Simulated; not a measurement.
# CHGeP (triplet): from Hartree-Fock to the top rungs, cc-pVTZ

How much of the correlation energy of CHGeP (triplet) does each wave-function method recover here?

The runs use an electronic-structure code, Gaussian basis; cc-pVTZ, core rule «outside noble gas», up to 20 orbitals frozen.

The runs, in order: UHF; CCSD(T) on ROHF; CCSD(T) on UHF; BCCD(T) on ROHF; CCSDT(Q) on ROHF; CCSDT(Q) on UHF.

6 further runs of the same task are left out: 6 set aside as unsound or not needed. Runs told in other sessions of the task aren't counted.

**1. The geometry**

The geometry is a PBE0/def2-TZVP stationary point (not a proven minimum). No spin-orbit coupling is included. The filled d shell of Ge may be among the frozen orbitals whatever the setting's name suggests.

4 atoms, charge 0, spin multiplicity 3.

Atoms are counted from 1 here; the program's logs count them from 0.

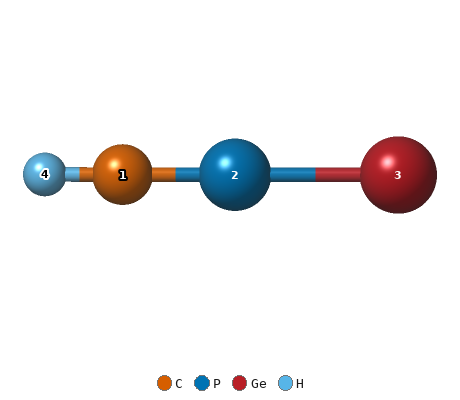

The structure; colours as in the key; atoms are numbered from 1 in the order of the file.

In the tables R marks a restricted open-shell determinant and U an unrestricted one; energies count from the table's Hartree-Fock row.

**2. UHF**

in.yaml

```yaml
crystal:
  periodic: [false, false, false]
  atoms:
    - {symbol: C, position_ang: [0.000000, 0.000000, 1.069273]}
    - {symbol: P, position_ang: [0.000000, 0.000000, -0.479383]}
    - {symbol: Ge, position_ang: [0.000000, 0.000000, -2.729648]}
    - {symbol: H, position_ang: [0.000000, 0.000000, 2.139758]}
basis:
  gaussian: {orbitals: cc-pVTZ}
magnetization: {spin_polarized: true, initial_magnetization: 2}
hamiltonian: {xc: hf}
output: {orbitals: {seedname: orbitals}}
```

Started as:

```console
> dft run in.yaml --threads 1 --pin off --events-out ev --progress --plain --max-ram 4096MiB --backend cpu
```

The program printed:

```text
Functional definition: HF
  name "HF"
  cite "Fock, Z. Phys. 61, 126 (1930) doi:10.1007/BF01340294"
  parent pbe
  exchange = exact_x
  correlation = 0
1102 factors; their error is unknown
mean field evaluation 1: about -66785.2429 eV, gradient 2.1e1 eV
mean field evaluation 2: about -66785.6461 eV, gradient 2.3e1 eV
mean field evaluation 4: about -66789.3060 eV, gradient 2.2e0 eV
mean field evaluation 8: about -66789.6198 eV, gradient 3.9e-1 eV
mean field evaluation 16: about -66790.8230 eV, gradient 2.7e-2 eV
mean field evaluation 32: about -66789.6291 eV, gradient 7.9e-2 eV
mean field evaluation 64: about -66785.6467 eV, gradient 2.3e1 eV
mean field -66790.82298595 eV, -2454.5174722878 hartree, gradient 1.5e-5 eV, S^2 2.501952; 2 other end points of the search recorded, 0 dependent functions left out
reference -66790.82298595 eV, -2454.5174722878 hartree; 28, 26 occupied and 93, 95 virtual orbitals, 1102 factors
Total energy: -66790.82298595 eV, -2454.5174722878 hartree
```

Run time: 7 s. Hardware: 1 thread of AMD EPYC 7R13, shared host; peak memory 0.32 GiB.

From the report: ⟨S²⟩ of the determinant 2.502 (pure triplet: 2.00). The determinant of HF (⟨S²⟩ 2.50) is far from a pure spin state, so its energy mixes those of several spin states; that is harmless only where they are near-degenerate.

**3. CCSD(T) on ROHF**

in.yaml: that of step 2 with these lines changed.

```diff
@@ -9,4 +9,3 @@
   gaussian: {orbitals: cc-pVTZ}
-magnetization: {spin_polarized: true, initial_magnetization: 2}
-hamiltonian: {xc: hf}
-output: {orbitals: {seedname: orbitals}}
+magnetization: {spin_polarized: false, initial_magnetization: 2}
+correlation: {method: ccsd_t, electrons: outside_noble_gas}
```

Started as:

```console
> dft run in.yaml --threads 2 --pin off --events-out ev --progress --plain --max-ram 24576MiB --backend cuda --devices 0, --max-vram 18GiB
```

The program printed:

```text
Functional definition: HF
  name "HF"
  cite "Fock, Z. Phys. 61, 126 (1930) doi:10.1007/BF01340294"
  parent pbe
  exchange = exact_x
  correlation = 0
738 factors; integrals over basis functions are off by at most 1.2e-3 eV
mean field evaluation 1: about -66786.8301 eV, gradient 2.6e1 eV
mean field evaluation 2: about -66786.8384 eV, gradient 2.6e1 eV
mean field evaluation 4: about -66789.7970 eV, gradient 4.0e0 eV
mean field evaluation 8: about -66790.0937 eV, gradient 3.9e-1 eV
mean field evaluation 16: about -66789.7875 eV, gradient 4.0e0 eV
mean field evaluation 32: about -66787.3399 eV, gradient 5.5e0 eV
mean field evaluation 64: about -66787.3576 eV, gradient 5.2e0 eV
mean field evaluation 96: about -66787.1860 eV, gradient 1.0e-1 eV
mean field evaluation 128: about -66787.1866 eV, gradient 4.3e-3 eV
mean field evaluation 160: about -66786.7999 eV, gradient 1.1e1 eV
mean field evaluation 192: about -66787.3536 eV, gradient 9.3e-2 eV
mean field evaluation 224: about -66787.1120 eV, gradient 5.7e-1 eV
mean field evaluation 256: about -66786.5683 eV, gradient 3.5e0 eV
mean field evaluation 288: about -66784.2105 eV, gradient 2.7e0 eV
mean field evaluation 320: about -66785.3016 eV, gradient 2.4e1 eV
mean field evaluation 352: about -66787.1866 eV, gradient 8.1e-2 eV
mean field evaluation 384: about -66784.8272 eV, gradient 2.6e1 eV
mean field evaluation 416: about -66787.3544 eV, gradient 4.6e-3 eV
mean field evaluation 448: about -66785.8048 eV, gradient 5.0e0 eV
mean field evaluation 480: about -66787.9628 eV, gradient 4.6e0 eV
mean field evaluation 512: about -66783.1019 eV, gradient 9.4e-1 eV
mean field evaluation 544: about -66790.0955 eV, gradient 2.9e-2 eV
mean field evaluation 576: about -66787.3461 eV, gradient 2.5e-1 eV
mean field evaluation 608: about -66787.1866 eV, gradient 1.0e-3 eV
mean field evaluation 640: about -66787.1258 eV, gradient 4.5e-1 eV
mean field evaluation 672: about -66787.3543 eV, gradient 2.2e-2 eV
mean field evaluation 704: about -66785.0786 eV, gradient 1.6e1 eV
mean field -66790.09554959 eV, -2454.4907394945 hartree, gradient 9.0e-6 eV, S^2 2.000000; 10 other end points of the search recorded, 0 dependent functions left out
mean field evaluation 736: about -66790.1704 eV, gradient 3.9e0 eV
mean field evaluation 768: about -66790.7501 eV, gradient 1.1e0 eV
mean field evaluation 800: about -66790.8232 eV, gradient 1.4e-1 eV
determinant -66790.09554959 eV, -2454.4907394945 hartree, with singles and doubles -66801.27644014 eV, -2454.9016296437 hartree
determinant -66787.35440554 eV, -2454.3900043088 hartree, with singles and doubles -66798.33474127 eV, -2454.7935242041 hartree
determinant -66787.18662561 eV, -2454.3838385100 hartree, with singles and doubles -66797.98184175 eV, -2454.7805553860 hartree
determinant -66787.11878276 eV, -2454.3813453313 hartree, with singles and doubles -66798.44324034 eV, -2454.7975114714 hartree
unrestricted determinant -66790.82386867 eV, -2454.5175047272 hartree, S^2 2.5020
20 core orbitals not correlated: weight in the atoms' cores, before any rotation towards them, 0.999 or more for the frozen orbitals, at most 0.000 for the correlated occupied ones
reference -66790.09554959 eV, -2454.4907394945 hartree; 8, 6 occupied and 93, 95 virtual orbitals, 738 factors
second order -10.46220273 eV of doubles, -0.09270403 eV of singles
cycle   1  -11.02772571 eV  change   -6.7e-1 eV  update   2.4e-2
cycle   2  -11.06677906 eV  change   -3.9e-2 eV  update   6.4e-3
cycle   3  -11.05954114 eV  change    7.2e-3 eV  update   3.4e-3
cycle   4  -11.06091666 eV  change   -1.4e-3 eV  update   2.0e-3
cycle   5  -11.06258470 eV  change   -1.7e-3 eV  update   1.2e-3
cycle   6  -11.06277357 eV  change   -1.9e-4 eV  update   4.8e-4
cycle   7  -11.06366635 eV  change   -8.9e-4 eV  update   2.2e-4
cycle   8  -11.06388816 eV  change   -2.2e-4 eV  update   8.5e-5
cycle   9  -11.06394009 eV  change   -5.2e-5 eV  update   3.4e-5
cycle  10  -11.06394758 eV  change   -7.5e-6 eV  update   1.4e-5
perturbative correction -0.75292683 eV, -0.0276695506 hartree
Total energy: -66801.91242400 eV, -2454.9250016194 hartree
```

Wall time 13 s (1 × H100 (card shared with other runs) with 2 threads of AMD EPYC 7R13, shared host); peak host memory 0.82 GiB.

From the report: correlation -11.8169 eV; T1 0.039; largest double amplitude 0.06.

**4. CCSD(T) on UHF**

in.yaml: that of step 3 with these lines changed.

```diff
@@ -9,3 +9,3 @@
   gaussian: {orbitals: cc-pVTZ}
-magnetization: {spin_polarized: false, initial_magnetization: 2}
+magnetization: {spin_polarized: true, initial_magnetization: 2}
 correlation: {method: ccsd_t, electrons: outside_noble_gas}
```

Same command.

The program printed:

```text
Functional definition: HF
  name "HF"
  cite "Fock, Z. Phys. 61, 126 (1930) doi:10.1007/BF01340294"
  parent pbe
  exchange = exact_x
  correlation = 0
738 factors; integrals over basis functions are off by at most 1.2e-3 eV
mean field evaluation 1: about -66786.4398 eV, gradient 2.1e1 eV
mean field evaluation 2: about -66786.4479 eV, gradient 2.1e1 eV
mean field evaluation 4: about -66790.1704 eV, gradient 3.9e0 eV
mean field evaluation 8: about -66790.7751 eV, gradient 7.7e-1 eV
mean field evaluation 16: about -66785.3423 eV, gradient 1.2e1 eV
mean field evaluation 32: about -66788.8617 eV, gradient 8.8e0 eV
mean field evaluation 64: about -66789.9149 eV, gradient 6.8e0 eV
mean field evaluation 96: about -66787.3761 eV, gradient 2.7e-4 eV
mean field evaluation 128: about -66787.8508 eV, gradient 6.2e-1 eV
mean field evaluation 160: about -66787.8525 eV, gradient 1.8e-3 eV
mean field evaluation 192: about -66787.4555 eV, gradient 2.6e-3 eV
mean field evaluation 224: about -66786.3307 eV, gradient 6.3e0 eV
mean field evaluation 256: about -66787.3752 eV, gradient 4.8e-3 eV
mean field -66790.82386867 eV, -2454.5175047272 hartree, gradient 3.4e-6 eV, S^2 2.501953; 7 other end points of the search recorded, 0 dependent functions left out
determinant -66790.82386867 eV, -2454.5175047272 hartree, with singles and doubles -66801.24662373 eV, -2454.9005339107 hartree
determinant -66787.85246835 eV, -2454.4083077796 hartree, with singles and doubles -66798.27103037 eV, -2454.7911828718 hartree
determinant -66787.45546208 eV, -2454.3937180684 hartree, with singles and doubles -66798.35753157 eV, -2454.7943617324 hartree
determinant -66787.37608309 eV, -2454.3908009442 hartree, with singles and doubles -66797.91945780 eV, -2454.7782628182 hartree
20 core orbitals not correlated: weight in the atoms' cores, before any rotation towards them, 1.000 or more for the frozen orbitals, at most 0.000 for the correlated occupied ones
reference -66790.82386867 eV, -2454.5175047272 hartree; 8, 6 occupied and 93, 95 virtual orbitals, 738 factors
second order -9.05851384 eV of doubles, -0.00000000 eV of singles
cycle   1  -10.32639687 eV  change   -6.3e-1 eV  update   2.7e-2
cycle   2  -10.35856983 eV  change   -3.2e-2 eV  update   7.8e-3
cycle   3  -10.36181228 eV  change   -3.2e-3 eV  update   4.5e-3
cycle   4  -10.37205167 eV  change   -1.0e-2 eV  update   2.8e-3
cycle   5  -10.37821417 eV  change   -6.2e-3 eV  update   1.6e-3
cycle   6  -10.37997816 eV  change   -1.8e-3 eV  update   6.3e-4
cycle   7  -10.38030244 eV  change   -3.2e-4 eV  update   2.6e-4
cycle   8  -10.38030736 eV  change   -4.9e-6 eV  update   1.3e-4
cycle   9  -10.38012695 eV  change    1.8e-4 eV  update   5.3e-5
cycle  10  -10.38007411 eV  change    5.3e-5 eV  update   2.3e-5
cycle  11  -10.38006062 eV  change    1.3e-5 eV  update   8.5e-6
cycle  12  -10.38005307 eV  change    7.6e-6 eV  update   3.4e-6
perturbative correction -0.67007126 eV, -0.0246246645 hartree
Total energy: -66801.87399300 eV, -2454.9235893061 hartree
```

Wall time 15 s (1 × H100 (card shared with other runs) with 2 threads of AMD EPYC 7R13, shared host); peak host memory 0.82 GiB.

From the report: ⟨S²⟩ of the determinant 2.502 (pure triplet: 2.00); correlation -11.0501 eV; T1 0.059; largest double amplitude 0.07. The determinant of CCSD(T) (⟨S²⟩ 2.50) is far from a pure spin state, so its energy mixes those of several spin states; high orders of coupled cluster remove much of that, low ones don't.

**5. BCCD(T) on ROHF**

in.yaml: that of step 4 with these lines changed.

```diff
@@ -9,3 +9,3 @@
   gaussian: {orbitals: cc-pVTZ}
-magnetization: {spin_polarized: true, initial_magnetization: 2}
-correlation: {method: ccsd_t, electrons: outside_noble_gas}
+magnetization: {spin_polarized: false, initial_magnetization: 2}
+correlation: {method: bccd_t, electrons: outside_noble_gas}
```

The command is unchanged.

The program printed:

```text
Functional definition: HF
  name "HF"
  cite "Fock, Z. Phys. 61, 126 (1930) doi:10.1007/BF01340294"
  parent pbe
  exchange = exact_x
  correlation = 0
738 factors; integrals over basis functions are off by at most 1.2e-3 eV
mean field evaluation 1: about -66786.8301 eV, gradient 2.6e1 eV
mean field evaluation 2: about -66786.8384 eV, gradient 2.6e1 eV
mean field evaluation 4: about -66789.7970 eV, gradient 4.0e0 eV
mean field evaluation 8: about -66790.0937 eV, gradient 3.9e-1 eV
mean field evaluation 16: about -66789.7875 eV, gradient 4.0e0 eV
mean field evaluation 32: about -66787.3399 eV, gradient 5.5e0 eV
mean field evaluation 64: about -66787.3576 eV, gradient 5.2e0 eV
mean field evaluation 96: about -66787.1860 eV, gradient 1.0e-1 eV
mean field evaluation 128: about -66787.1866 eV, gradient 4.3e-3 eV
mean field evaluation 160: about -66786.7999 eV, gradient 1.1e1 eV
mean field evaluation 192: about -66787.3536 eV, gradient 9.3e-2 eV
mean field evaluation 224: about -66787.1120 eV, gradient 5.7e-1 eV
mean field evaluation 256: about -66786.5683 eV, gradient 3.5e0 eV
mean field evaluation 288: about -66784.2105 eV, gradient 2.7e0 eV
mean field evaluation 320: about -66785.3016 eV, gradient 2.4e1 eV
mean field evaluation 352: about -66787.1866 eV, gradient 8.1e-2 eV
mean field evaluation 384: about -66784.8272 eV, gradient 2.6e1 eV
mean field evaluation 416: about -66787.3544 eV, gradient 4.6e-3 eV
mean field evaluation 448: about -66785.8048 eV, gradient 5.0e0 eV
mean field evaluation 480: about -66787.9628 eV, gradient 4.6e0 eV
mean field evaluation 512: about -66783.1019 eV, gradient 9.4e-1 eV
mean field evaluation 544: about -66790.0955 eV, gradient 2.9e-2 eV
mean field evaluation 576: about -66787.3461 eV, gradient 2.5e-1 eV
mean field evaluation 608: about -66787.1866 eV, gradient 1.0e-3 eV
mean field evaluation 640: about -66787.1258 eV, gradient 4.5e-1 eV
mean field evaluation 672: about -66787.3543 eV, gradient 2.2e-2 eV
mean field evaluation 704: about -66785.0786 eV, gradient 1.6e1 eV
mean field -66790.09554959 eV, -2454.4907394945 hartree, gradient 9.0e-6 eV, S^2 2.000000; 10 other end points of the search recorded, 0 dependent functions left out
mean field evaluation 736: about -66790.1704 eV, gradient 3.9e0 eV
mean field evaluation 768: about -66790.7501 eV, gradient 1.1e0 eV
mean field evaluation 800: about -66790.8232 eV, gradient 1.4e-1 eV
determinant -66790.09554959 eV, -2454.4907394945 hartree, with singles and doubles -66801.27644014 eV, -2454.9016296437 hartree
determinant -66787.35440554 eV, -2454.3900043088 hartree, with singles and doubles -66798.33474127 eV, -2454.7935242041 hartree
determinant -66787.18662561 eV, -2454.3838385100 hartree, with singles and doubles -66797.98184175 eV, -2454.7805553860 hartree
determinant -66787.11878276 eV, -2454.3813453313 hartree, with singles and doubles -66798.44324034 eV, -2454.7975114714 hartree
unrestricted determinant -66790.82386867 eV, -2454.5175047272 hartree, S^2 2.5020
20 core orbitals not correlated: weight in the atoms' cores, before any rotation towards them, 0.999 or more for the frozen orbitals, at most 0.000 for the correlated occupied ones
reference -66790.09554959 eV, -2454.4907394945 hartree; 8, 6 occupied and 93, 95 virtual orbitals, 738 factors
second order -10.46220273 eV of doubles, -0.09270403 eV of singles
cycle   1  -11.00710672 eV  change   -6.4e-1 eV  update   3.1e-2
cycle   2  -11.06360166 eV  change   -5.6e-2 eV  update   1.4e-2
cycle   3  -11.05616044 eV  change    7.4e-3 eV  update   9.7e-3
cycle   4  -11.05092478 eV  change    5.2e-3 eV  update   7.5e-3
cycle   5  -11.05469322 eV  change   -3.8e-3 eV  update   4.8e-3
cycle   6  -11.05371001 eV  change    9.8e-4 eV  update   1.6e-3
cycle   7  -11.05332384 eV  change    3.9e-4 eV  update   5.9e-4
cycle   8  -11.05438370 eV  change   -1.1e-3 eV  update   2.9e-4
cycle   9  -11.05435118 eV  change    3.3e-5 eV  update   1.5e-4
cycle  10  -11.05428883 eV  change    6.2e-5 eV  update   6.6e-5
cycle  11  -11.05426474 eV  change    2.4e-5 eV  update   2.9e-5
cycle  12  -11.05424782 eV  change    1.7e-5 eV  update   1.2e-5
perturbative correction -0.75950261 eV, -0.0279112060 hartree
Total energy: -66801.90930001 eV, -2454.9248868149 hartree
```

It took 14 s on 1 × H100 (card shared with other runs) with 2 threads of AMD EPYC 7R13, shared host; peak host memory 0.83 GiB.

From the report: correlation -11.8138 eV; largest double amplitude 0.07.

**6. CCSDT(Q) on ROHF**

in.yaml: that of step 5 with these lines changed.

```diff
@@ -10,2 +10,2 @@
 magnetization: {spin_polarized: false, initial_magnetization: 2}
-correlation: {method: bccd_t, electrons: outside_noble_gas}
+correlation: {method: ccsdt_q, electrons: outside_noble_gas}
```

Same command.

The program printed:

```text
Functional definition: HF
  name "HF"
  cite "Fock, Z. Phys. 61, 126 (1930) doi:10.1007/BF01340294"
  parent pbe
  exchange = exact_x
  correlation = 0
1367 factors; integrals over basis functions are off by at most 2.6e-7 eV
mean field evaluation 1: about -66786.8304 eV, gradient 2.6e1 eV
mean field evaluation 2: about -66786.8384 eV, gradient 2.6e1 eV
mean field evaluation 4: about -66789.7966 eV, gradient 4.0e0 eV
mean field evaluation 8: about -66790.0937 eV, gradient 3.8e-1 eV
mean field evaluation 16: about -66789.7873 eV, gradient 4.0e0 eV
mean field evaluation 32: about -66783.5846 eV, gradient 2.1e1 eV
mean field evaluation 64: about -66787.8036 eV, gradient 7.1e0 eV
mean field evaluation 96: about -66785.3239 eV, gradient 1.1e1 eV
mean field evaluation 128: about -66787.3542 eV, gradient 4.2e-2 eV
mean field evaluation 160: about -66787.1106 eV, gradient 4.9e-1 eV
mean field evaluation 192: about -66786.1475 eV, gradient 5.2e-3 eV
mean field evaluation 224: about -66786.1476 eV, gradient 2.9e-1 eV
mean field evaluation 256: about -66787.1509 eV, gradient 5.5e-1 eV
mean field evaluation 288: about -66784.8277 eV, gradient 2.6e1 eV
mean field evaluation 320: about -66785.8243 eV, gradient 4.2e-3 eV
mean field evaluation 352: about -66787.1156 eV, gradient 3.5e-1 eV
mean field evaluation 384: about -66783.0870 eV, gradient 5.7e0 eV
mean field evaluation 416: about -66783.1012 eV, gradient 4.0e-1 eV
mean field evaluation 448: about -66785.2913 eV, gradient 3.2e0 eV
mean field evaluation 480: about -66787.3544 eV, gradient 4.9e-3 eV
mean field evaluation 512: about -66786.1484 eV, gradient 5.4e-1 eV
mean field evaluation 544: about -66785.6750 eV, gradient 5.8e0 eV
mean field evaluation 576: about -66787.3544 eV, gradient 3.7e-3 eV
mean field -66790.09558139 eV, -2454.4907406632 hartree, gradient 4.8e-6 eV, S^2 2.000000; 8 other end points of the search recorded, 0 dependent functions left out
mean field evaluation 608: about -66790.1701 eV, gradient 3.9e0 eV
mean field evaluation 640: about -66790.4037 eV, gradient 5.0e0 eV
mean field evaluation 672: about -66790.8144 eV, gradient 3.9e-1 eV
determinant -66790.09558139 eV, -2454.4907406632 hartree, with singles and doubles -66801.27636305 eV, -2454.9016268106 hartree
determinant -66787.35444409 eV, -2454.3900057255 hartree, with singles and doubles -66798.33464478 eV, -2454.7935206583 hartree
determinant -66787.18666769 eV, -2454.3838400565 hartree, with singles and doubles -66797.98290198 eV, -2454.7805943487 hartree
determinant -66787.11881318 eV, -2454.3813464492 hartree, with singles and doubles -66798.44286399 eV, -2454.7974976407 hartree
unrestricted determinant -66790.82389588 eV, -2454.5175057272 hartree, S^2 2.5020
20 core orbitals not correlated: weight in the atoms' cores, before any rotation towards them, 0.999 or more for the frozen orbitals, at most 0.000 for the correlated occupied ones
reference -66790.09558139 eV, -2454.4907406632 hartree; 8, 6 occupied and 93, 95 virtual orbitals, 1367 factors
second order -10.46222322 eV of doubles, -0.09270318 eV of singles
cycle   1  -10.48114173 eV  change    7.9e-2 eV  update   1.5e-1
cycle   2  -11.24591950 eV  change   -7.6e-1 eV  update   9.4e-2
cycle   3  -11.89603891 eV  change   -6.5e-1 eV  update   3.9e-2
cycle   4  -11.84767833 eV  change    4.8e-2 eV  update   1.9e-2
cycle   5  -11.79116291 eV  change    5.7e-2 eV  update   1.5e-2
cycle   6  -11.82458177 eV  change   -3.3e-2 eV  update   6.7e-3
cycle   7  -11.84398112 eV  change   -1.9e-2 eV  update   4.6e-3
cycle   8  -11.83630487 eV  change    7.7e-3 eV  update   2.0e-3
cycle   9  -11.83296103 eV  change    3.3e-3 eV  update   1.2e-3
cycle  10  -11.83599034 eV  change   -3.0e-3 eV  update   5.4e-4
cycle  11  -11.83490094 eV  change    1.1e-3 eV  update   2.8e-4
cycle  12  -11.83493312 eV  change   -3.2e-5 eV  update   1.5e-4
cycle  13  -11.83498806 eV  change   -5.5e-5 eV  update   9.0e-5
cycle  14  -11.83497566 eV  change    1.2e-5 eV  update   4.1e-5
cycle  15  -11.83496586 eV  change    9.8e-6 eV  update   2.5e-5
cycle  16  -11.83501297 eV  change   -4.7e-5 eV  update   1.1e-5
cycle  17  -11.83501046 eV  change    2.5e-6 eV  update   6.6e-6
cycle  18  -11.83501129 eV  change   -8.3e-7 eV  update   3.8e-6
cycle  19  -11.83501374 eV  change   -2.5e-6 eV  update   1.9e-6
cycle  20  -11.83501302 eV  change    7.1e-7 eV  update   9.0e-7
perturbative correction -0.07793687 eV, -0.0028641271 hartree
Total energy: -66802.00853128 eV, -2454.9285334968 hartree
```

Wall time 97 s (1 × H100 (card shared with other runs) with 2 threads of AMD EPYC 7R13, shared host); peak host memory 1.6 GiB.

From the report: correlation -11.9129 eV; T1 0.041; largest double amplitude 0.08.

(Part 1 of 2 ends here.)
